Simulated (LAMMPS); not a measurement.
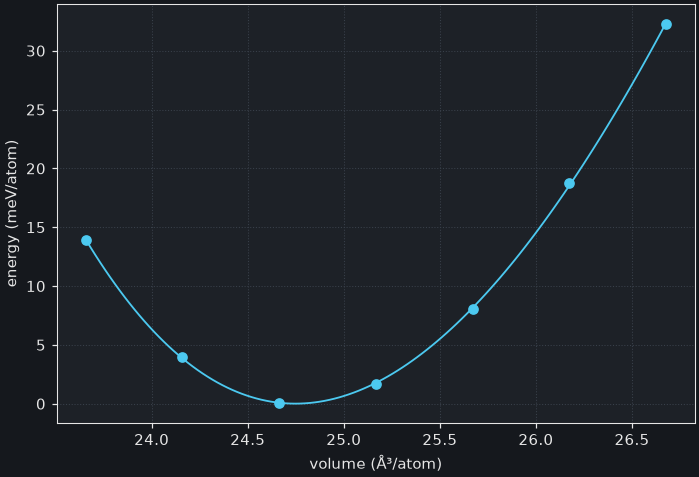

The plot gives the computed energy against volume.

Method: interatomic potential or force field; energies at scaled volumes of the given cell, shape and fractions fixed unless a setting frees them, counted from the fit's minimum, third-order Birch-Murnaghan fit (LAMMPS 22 Jul 2025 update 4).

For which of these solids was it computed?
A. Al, Im-3m (No. 229)
B. InP, F-43m (No. 216)
C. AlV₃, Pm-3n (No. 223)

Answer. B, InP: energy from 0.05 meV/atom to 32.28 meV/atom, V0 24.75 Å³/atom, B0 83.1 GPa. The others give: AlV₃, energy from 0.00 meV/atom to 93.12 meV/atom, V0 14.55 Å³/atom, B0 131 GPa; Al, energy from 2.05 meV/atom to 92.61 meV/atom, V0 16.47 Å³/atom, B0 81.6 GPa.

For AlV₃, limits of the calculation: cross terms by mixing rule; the fit and the printed pressures don't fully agree, or the minimum lies near the end of the range.

Time and hardware: 3 timed runs behind this needed 0.09 to 0.13 s of wall time each, on one thread of Arm Neoverse V1 or Arm Neoverse V2. Launch command: `lmp -in in.lammps -log none -nocite`. The hosts were shared with other jobs.
